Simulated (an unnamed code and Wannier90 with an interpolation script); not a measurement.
# What G₀W₀ does to the density of states of AlH₃

AlH₃, trigonal, space group R3̄c (No. 167), with a = 4.449 Å and c = 11.804 Å. LDA levels and G₀W₀ quasiparticle levels, both computed with the unnamed code and interpolated to a dense mesh through Wannier functions; each level is drawn as a Gaussian (σ = 0.34 eV), and only the bands next to the gap are shown, the empty ones as far up as the interpolation can be trusted.

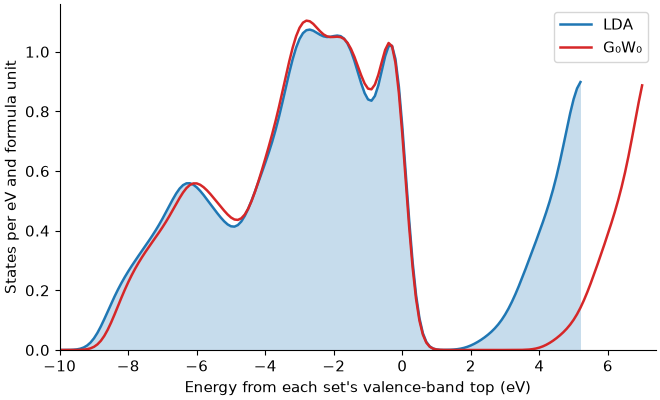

The quasiparticle correction widens the gap from 1.94 to 4.16 eV. The filled bands in the plot are 8.86 eV wide in LDA and 8.59 eV in G₀W₀. Basis and mesh are finite, so the G₀W₀ gap isn't fully converged. It also depends on the LDA levels that it starts from.

Measured cost of this study's runs, whether or not they are used above (LDA, AlH3, 8 atoms), on shared hosts:

| program | run | k-mesh | cutoff | empty bands | screening cutoff | frequencies | hardware | wall time |
| --- | --- | --- | --- | --- | --- | --- | --- | --- |
| unnamed code | G0W0 | 4×4×4 | 420 eV | 281 | 150 eV | contour deformation | 8 threads of Arm Neoverse V1 | 47 s |

Each time is that of one step. Some steps read the files of earlier runs, which need not all be listed here.
